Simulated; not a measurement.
# InPd: energy against the total moment, part 3 of 3

Aim: map the energy of InPd against its total spin moment, held by a constraint, beside free and non-magnetic runs and runs in a field. The runs shown use PAW.

DFT LDA; a Materials Project cell.

### Step 9. Total moment held at 0.8 μB, PAW

input.yaml reads:

```yaml
crystal:
  lattice:
    - [3.27188478, 0.0, 0.0]
    - [0.0, 3.27188478, 0.0]
    - [0.0, 0.0, 3.27188478]
  atoms:
    - { symbol: In, position: [0.0, 0.0, 0.0] }
    - { symbol: Pd, position: [0.5, 0.5, 0.5], spin: 0.8 }
magnetization:
  spin_polarized: true
  initial_magnetization: 0.8
  spin_locking: { lock_magnetization: hard }
kpoints:
  mp_grid: { grid: [10, 10, 10] }
scf:
  occupations: { method: fermi_dirac, width: 0.05 }
  lower_state_search: "off"
hamiltonian:
  xc: lda
  pseudopotentials: { kind: paw }
output:
  forces: true
  stress: true
  eigenvalues: true
```

Command:

```
dft run input.yaml --threads 1 --pin off --max-ram 3072MiB --backend cpu --events-out ev --progress --plain --runs-dir out
```

Standard output, cut to the lines that bear on the results:

```text
Warning: output.stress: scf.convergence.dr2_threshold = 1e-7 eV (the SCF's general default) is looser than the 2e-10 eV advised for a printed stress (1e-10 eV for each atom of the cell: 2). What an SCF threshold leaves in a stress goes as its square root, and in the free energy as the [...]
Pseudopotentials: kind: paw
Pseudopotential: In, paw, valence charge 13, recommended cutoff 420 eV (normal)
Pseudopotential: Pd, paw, valence charge 18, recommended cutoff 420 eV (normal)
Functional definition: SPW92
[...]
Crystal: 2 atoms, lattice volume = 35.026 Å³
[...]
--- Forces (eV/Å), atoms counted from 1 ---
  atom   1  In    -0.00000000    -0.00000000    -0.00000000
  atom   2  Pd     0.00000000    -0.00000000     0.00000000
[...]
--- Stress (GPa, compression-positive) ---
       -4.264434       0.000000       0.000000
        0.000000      -4.264434       0.000000
        0.000000       0.000000      -4.264434
  P = ⅓ Tr σ = -4.2644 GPa (-42.644 kbar)
--- Band table (eV; the first three rows and the last of 112) ---
  k-point 0 ↑: bands = ["-68.2918", "-34.0886", "-34.0886", "-34.0886", "1.5770", "1.5770", "1.9950", "1.9950", "1.9950", "6.1357", "12.3186", "12.3186", "13.8581", "13.8581", "13.8581", "20.3975", "20.3975", "20.3975", "25.4298", "26.9404"]
[...]
```

Wall time 5.1 s (1 thread of Arm Neoverse V1, shared host); peak memory 0.33 GiB.

Result: total moment 0.80 μB; site moments In1 0.16, Pd2 0.40 μB; pressure -4.26 GPa; no gap.

### Step 10. Total moment held at 1.2 μB, PAW

Edit input.yaml of step 9 so:

```diff
@@ -7,6 +7,6 @@
     - { symbol: In, position: [0.0, 0.0, 0.0] }
-    - { symbol: Pd, position: [0.5, 0.5, 0.5], spin: 0.8 }
+    - { symbol: Pd, position: [0.5, 0.5, 0.5], spin: 1.2 }
 magnetization:
   spin_polarized: true
-  initial_magnetization: 0.8
+  initial_magnetization: 1.2
   spin_locking: { lock_magnetization: hard }
```

Command:

```
dft run input.yaml --threads 1 --pin off --max-ram 3072MiB --backend cpu --events-out ev --progress --plain --runs-dir out
```

Standard output:

```text
Warning: output.stress: scf.convergence.dr2_threshold = 1e-7 eV (the SCF's general default) is looser than the 2e-10 eV advised for a printed stress (1e-10 eV for each atom of the cell: 2). What an SCF threshold leaves in a stress goes as its square root, and in the free energy as the threshold itself, and one threshold admits the most on a small cell: of the crystals measured, under no hybrid functional and no lock of the moments, on runs that ended without the residual-converged pass, on stresses that held no estimate of that error, the worst erred by over 100 MPa in a component at 1e-7 eV an atom and by under 5 at 1e-10. Set scf.convergence.dr2_threshold to 2e-10 eV or tighter. The threshold is an SCF's pass mark: one that does not reach it within its budget of iterations ends unconverged, or closes short of it on a stop that the run arms, and scf.convergence.dr2_threshold's page says what that costs each kind of run
[... 7 set-up lines as earlier in the session ...]
Crystal: 2 atoms, lattice volume = 35.026 Å³
Basis set: ecut = 420 eV, 691 PW (Γ)
Bands: 21, of which v1, the nominal top of the filled ones, is band 16 counted from 1 (15 counted from 0)
[... 2 set-up lines as earlier in the session ...]
Magnetic group: BNS 221.92 (UNI 1594), of the structure as read, at distance tolerance 3.3e-5 Å
k-points: 56 of 1000
[... 8 set-up lines as earlier in the session ...]
Starting moments: Σ|m| = 1.2 μB on 1 of 2 sites
[... 2 set-up lines as earlier in the session ...]
SCF iter   1: F=—  HF=-12304.152048 eV  |F-HF|=—  |Δ(HF+E_count)|=         —  Δρ=9.62e-2 (↑9.62e-2 ↓6.58e-2)  dr2=1.21e1  dr2_m=1.37e-1  M=1.200 μB ∫|m|=1.200 μB  β_m=0.30  ethr=3.10e-3  ⟨swp⟩=5.5  Hψ=10352  notcnv=0
preconditioner: auto → none  [metal: Δε(μ)=0.012 eV  Ē_g=15.152 eV  σ=0.050 eV  W_gap=0.06  n_scr=6 (ndim 8)  ℏωp=30.1 eV  f_vac=0.000  D(μ)=0.87/eV (n_scr^D=6)  sad-step TF]
SCF iter   2: F=—  HF=-12302.234508 eV  |F-HF|=—  |Δ(HF+E_count)|=    1.92e0  Δρ=4.69e-2 (↑4.69e-2 ↓2.21e-2)  dr2=1.96e0  dr2_m=1.05e-1  M=1.200 μB ∫|m|=1.200 μB  β_m=0.40  ethr=3.10e-3  ⟨swp⟩=2.6  Hψ=5441  notcnv=0  defer=85
SCF iter   3: F=—  HF=-12301.840756 eV  |F-HF|=—  |Δ(HF+E_count)|=   3.94e-1  Δρ=1.62e-2 (↑1.57e-2 ↓1.62e-2)  dr2=6.84e-2  dr2_m=5.32e-2  M=1.200 μB ∫|m|=1.200 μB  β_m=0.65  ethr=3.10e-3  ⟨swp⟩=2.2  Hψ=3870  notcnv=0  defer=92
SCF iter   4: F=—  HF=-12301.862051 eV  |F-HF|=—  |Δ(HF+E_count)|=   2.13e-2  Δρ=6.28e-3 (↑2.36e-3 ↓6.28e-3)  dr2=3.16e-2  dr2_m=2.85e-3  M=1.200 μB ∫|m|=1.200 μB  β_m=0.61  ethr=2.21e-4  ⟨swp⟩=2.2  Hψ=4987  notcnv=0  defer=100
SCF iter   5: F=—  HF=-12301.854710 eV  |F-HF|=—  |Δ(HF+E_count)|=   7.34e-3  Δρ=1.63e-3 (↑1.04e-3 ↓1.63e-3)  dr2=7.79e-4  dr2_m=4.19e-4  M=1.200 μB ∫|m|=1.200 μB  β_m=0.74  ethr=1.02e-4  ⟨swp⟩=2.1  Hψ=4020  notcnv=0  defer=103
SCF iter   6: F=—  HF=-12301.854636 eV  |F-HF|=—  |Δ(HF+E_count)|=   7.39e-5  Δρ=4.66e-4 (↑4.66e-4 ↓2.62e-4)  dr2=3.04e-4  dr2_m=8.97e-6  M=1.200 μB ∫|m|=1.200 μB  β_m=0.65  ethr=2.51e-6  ⟨swp⟩=2.7  Hψ=3924  notcnv=0  defer=103
SCF iter   7: F=—  HF=-12301.854569 eV  |F-HF|=—  |Δ(HF+E_count)|=   6.70e-5  Δρ=1.19e-4 (↑1.19e-4 ↓4.00e-5)  dr2=9.89e-6  dr2_m=1.30e-6  M=1.200 μB ∫|m|=1.200 μB  β_m=0.83  ethr=9.82e-7  ⟨swp⟩=1.4  Hψ=2347  notcnv=0  defer=103
SCF iter   8: F=—  HF=-12301.854564 eV  |F-HF|=—  |Δ(HF+E_count)|=   4.67e-6  Δρ=1.38e-5 (↑1.38e-5 ↓5.98e-6)  dr2=1.67e-7  dr2_m=1.00e-8  M=1.200 μB ∫|m|=1.200 μB  β_m=0.88  ethr=3.19e-8  ⟨swp⟩=1.9  Hψ=2618  notcnv=0  defer=103
SCF iter   9: F=-12301.854564 eV  HF=-12301.854564 eV  |F-HF|=3.24e-10  |Δ(HF+E_count)|=   4.83e-9  Δρ=6.21e-7 (↑6.21e-7 ↓5.47e-7)  dr2=4.41e-10  dr2_m=3.85e-11  M=1.200 μB ∫|m|=1.200 μB  ethr=3.23e-10  ⟨swp⟩=7.8  Hψ=8931  notcnv=0
SCF 1 converged in 9 iterations: F = -12301.854564 eV  dr2 = 4.41e-10
SCF converged after 9 iterations
Stability checked in part: among states of this total moment the steps that led to this state did not find it unstable. No probe was made; neither looks for a lower state of another moment (fixed_total_moment; see scf.lower_state_search)
Magnetization: 1.2000 μB (16.1000 up, 14.9000 down)
Absolute magnetization: 1.2000 μB (∫|ρ↑−ρ↓|, with the PAW one-centre terms)
Spin contamination: 0.0001 ħ² per cell (⟨S²⟩ above its minimum at these occupations)
Per-site moments (μB) at R_I (Å): [(0.24673278239134738, 1.1688333268159596), (0.6206899083642352, 1.1688333268159596)]
Free energy (F): -12301.854564 eV
Harris-Foulkes:  -12301.854564 eV  (|F-HF|=3.24e-10)
Internal energy: -12301.847688 eV  (E = F + TS)
E sigma→0 (E₀):  -12301.851126 eV
Entropy (-TS):   -0.006877 eV (-3.438 meV/atom)
Fermi energy:    16.585293 (↑ 18.055826, ↓ 15.114759) eV
--- Per-component energies (eV) ---
  E_band       = -155.829801
  E_kinetic    = 760.252649
  E_local      = -2903.598147  (includes V_loc(G=0)·N_el)
  E_nonlocal   = 593.738595
  E_hartree    = 1172.027416
  E_xc         = -382.287915
  E_vxc        = -313.860926  (∫ρ·V_xc dr)
  E_paw        = -7639.030780  (= ΣΔE_a)
  E_vpaw       = -636.418119  (= ΣTr[D̂ρ^β])
  E_aug_tail   = 0.000234  (compensation charges beyond the density's cutoff)
  E_ewald      = -3903.915009
  E_core_change = 0.965270  (= ΣΔE_core)
  E_smearing   = -0.006877  (= −TS)
  E_closure    = 0.000000  (closes the sum)
  Σ components = -12301.854564   (vs F -12301.854564, Δ=0.00e0)
--- Forces (eV/Å), atoms counted from 1 ---
  atom   1  In    -0.00000000     0.00000000     0.00000000
  atom   2  Pd     0.00000000     0.00000000     0.00000000
  max |Σ_I F_I| component: 2.21e-29 eV/Å
--- Stress (GPa, compression-positive) ---
       -0.713974       0.000000       0.000000
       -0.000000      -0.713974       0.000000
       -0.000000       0.000000      -0.713974
  P = ⅓ Tr σ = -0.7140 GPa (-7.140 kbar)
--- Band table (eV; the first three rows and the last of 112) ---
  k-point 0 ↑: bands = ["-68.5371", "-34.3297", "-34.3297", "-34.3297", "1.6879", "1.6879", "2.1106", "2.1106", "2.1106", "6.1007", "12.1140", "12.1140", "13.6683", "13.6683", "13.6683", "20.3616", "20.3616", "20.3616", "25.3744", "26.8765", "26.8765"]
  k-point 1 ↑: bands = ["-68.5370", "-34.3328", "-34.3295", "-34.3295", "1.6941", "1.7231", "2.1000", "2.1000", "2.1140", "6.2602", "12.1135", "12.1442", "13.5544", "13.5544", "13.6606", "19.2985", "20.6755", "20.6755", "25.8112", "26.8259", "27.7557"]
  k-point 2 ↑: bands = ["-68.5366", "-34.3407", "-34.3290", "-34.3290", "1.7102", "1.8146", "2.0723", "2.0723", "2.1230", "6.7366", "12.1123", "12.1712", "13.2841", "13.2841", "13.6405", "17.4169", "21.5438", "21.5438", "26.0211", "26.6848", "30.2611"]
  k-point 55 ↓: bands = ["-68.1290", "-33.9457", "-33.9457", "-33.9457", "1.9325", "1.9325", "1.9325", "2.4299", "2.4299", "11.5464", "11.5464", "11.5464", "14.6492", "14.6492", "16.3861", "20.3125", "20.3125", "20.3125", "20.9130", "20.9130", "20.9130"]
```

Wall time 5.5 s (1 thread of Arm Neoverse V1, shared host); peak memory 0.33 GiB.

Result: total moment 1.20 μB; site moments In1 0.25, Pd2 0.62 μB; pressure -0.71 GPa; no gap.

### Step 11. Field of 300 T on the spins, PAW

input.yaml reads:

```yaml
crystal:
  lattice:
    - [3.27188478, 0.0, 0.0]
    - [0.0, 3.27188478, 0.0]
    - [0.0, 0.0, 3.27188478]
  atoms:
    - { symbol: In, position: [0.0, 0.0, 0.0] }
    - { symbol: Pd, position: [0.5, 0.5, 0.5], spin: 0.05 }
magnetization:
  spin_polarized: true
  magnetic_field: 300
kpoints:
  mp_grid: { grid: [10, 10, 10] }
scf:
  occupations: { method: fermi_dirac, width: 0.05 }
  convergence: { dr2_threshold: 1.0e-10 }
  lower_state_search: "off"
hamiltonian:
  xc: lda
  pseudopotentials: { kind: paw }
output:
  forces: true
  stress: true
  eigenvalues: true
```

Command:

```
dft run input.yaml --threads 1 --pin off --max-ram 3072MiB --backend cpu --events-out ev --progress --plain --runs-dir out
```

Standard output, cut to the lines that bear on the results:

```text
[...]
[... 4 set-up lines as earlier in the session ...]
[...]
Crystal: 2 atoms, lattice volume = 35.026 Å³
Basis set: ecut = 420 eV, 691 PW (Γ)
Bands: 20, of which v1, the nominal top of the filled ones, is band 16 counted from 1 (15 counted from 0)
[...]
--- Stress (GPa, compression-positive) ---
       -6.652821       0.000000       0.000000
        0.000000      -6.652821       0.000000
        0.000000       0.000000      -6.652821
  P = ⅓ Tr σ = -6.6528 GPa (-66.528 kbar)
--- Band table (eV; the first three rows and the last of 112) ---
  k-point 0 ↑: bands = ["-68.0331", "-33.8330", "-33.8330", "-33.8330", "1.5073", "1.5073", "1.9201", "1.9201", "1.9201", "6.2243", "12.5381", "12.5381", "14.0697", "14.0697", "14.0697", "20.4881", "20.4881", "20.4881", "25.5208", "27.0555"]
[...]
```

Run time: 6.4 s. Hardware: 1 thread of Arm Neoverse V1, shared host; peak memory 0.33 GiB.

In short: total moment 0.02 μB; site moments In1 0.00, Pd2 0.01 μB; pressure -6.65 GPa; no gap.

### Step 12. Field of 600 T on the spins, PAW

Edit input.yaml of step 11 so:

```diff
@@ -10,3 +10,3 @@
   spin_polarized: true
-  magnetic_field: 300
+  magnetic_field: 600
 kpoints:
@@ -24 +24,5 @@
   eigenvalues: true
+  write_density: true
+  write_potential: true
+  elf: true
+  volumetric_format: npy
```

Command:

```
dft run input.yaml --threads 1 --pin off --max-ram 3072MiB --backend cpu --events-out ev --progress --plain --runs-dir out
```

Standard output, cut to the lines that bear on the results:

```text
[...]
[... 4 set-up lines as earlier in the session ...]
[...]
Crystal: 2 atoms, lattice volume = 35.026 Å³
Basis set: ecut = 420 eV, 691 PW (Γ)
Bands: 20, of which v1, the nominal top of the filled ones, is band 16 counted from 1 (15 counted from 0)
[...]
--- Stress (GPa, compression-positive) ---
       -6.659649       0.000000       0.000000
        0.000000      -6.659649       0.000000
        0.000000       0.000000      -6.659649
  P = ⅓ Tr σ = -6.6596 GPa (-66.596 kbar)
--- Band table (eV; the first three rows and the last of 112) ---
  k-point 0 ↑: bands = ["-68.0529", "-33.8528", "-33.8528", "-33.8528", "1.4885", "1.4885", "1.9013", "1.9013", "1.9013", "6.2042", "12.5185", "12.5185", "14.0499", "14.0499", "14.0499", "20.4679", "20.4679", "20.4679", "25.5011", "27.0356"]
[...]
```

Run time: 8.7 s. Hardware: 1 thread of Arm Neoverse V1, shared host; peak memory 0.33 GiB.

Result: total moment 0.03 μB; site moments In1 0.01, Pd2 0.02 μB; pressure -6.66 GPa; no gap.

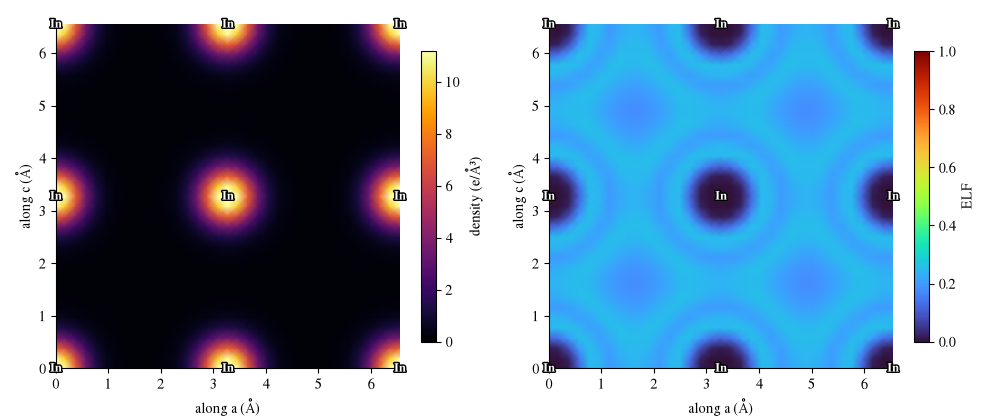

Density (left) and ELF (right) in a lattice plane of the grid's cell (edges 3.27 and 3.27 Å, at 0.000 of the third edge), which holds In. Only atoms in the plane are labelled; the density scale stops at 11.17 e/Å³. Both are smooth fields of the valence electrons: close to the nuclei they are not physical.

### Step 13. The series in one table

The reference is each method's run without spin polarisation. Energies of runs in a field hold the field's term.

| run | method | energy from the method's reference (meV/atom) | total moment (μB) | largest site moment (μB) | cycles | time |
| --- | --- | --- | --- | --- | --- | --- |
| free moments from the typed start | PAW | 0.0 | 0.00 | 0.00 | 13 | 9.7 s |
| no spin polarisation | PAW | 0.0 | – | – | 6 | 2.7 s |
| total moment held at 0 μB | PAW | 0.0 | 0.00 | 0.00 | 9 | 3 s |
| total moment held at 0.05 μB | PAW | 0.6 | 0.05 | 0.02 | 10 | 5.6 s |
| total moment held at 0.15 μB | PAW | 6.6 | 0.15 | 0.07 | 9 | 4.8 s |
| total moment held at 0.3 μB | PAW | 28.8 | 0.30 | 0.15 | 10 | 7.2 s |
| total moment held at 0.5 μB | PAW | 80.1 | 0.50 | 0.25 | 9 | 4.9 s |
| total moment held at 0.8 μB | PAW | 215.5 | 0.80 | 0.40 | 9 | 5.1 s |
| total moment held at 1.2 μB | PAW | 470.1 | 1.20 | 0.62 | 9 | 5.5 s |
| field of 300 T on the spins | PAW | -0.1 | 0.02 | 0.01 | 14 | 6.4 s |
| field of 600 T on the spins | PAW | -0.3 | 0.03 | 0.02 | 14 | 8.7 s |

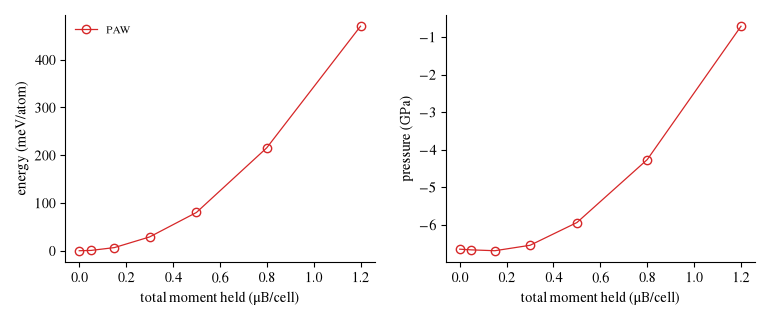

Energy and pressure against the moment held.

### Step 14. Results

What follows sums up all 3 parts.

```
               quantity          value
      free moment (PAW)   0.00 μB/cell
gain by magnetism (PAW)   0.0 meV/atom
  moment in 300 T (PAW)  0.018 μB/cell
```

What this shows: By PAW the moments die away or gain nothing: the crystal is non-magnetic at this level. Among the values held (PAW) the energy is lowest at 0.00 μB (-0.0 meV/atom) and highest at 1.20 μB (+470.1). A field of 300 T moves the moment from 0.000 to 0.018 μB a cell, 0.059 μB per 1000 T if taken as linear, which it needn't be. Spin fluctuations and temperature are left out. The magnetic state is the one reached from the start moments in this cell; it needn't be the ground state. The k mesh (10×10×10) wasn't tested for convergence.
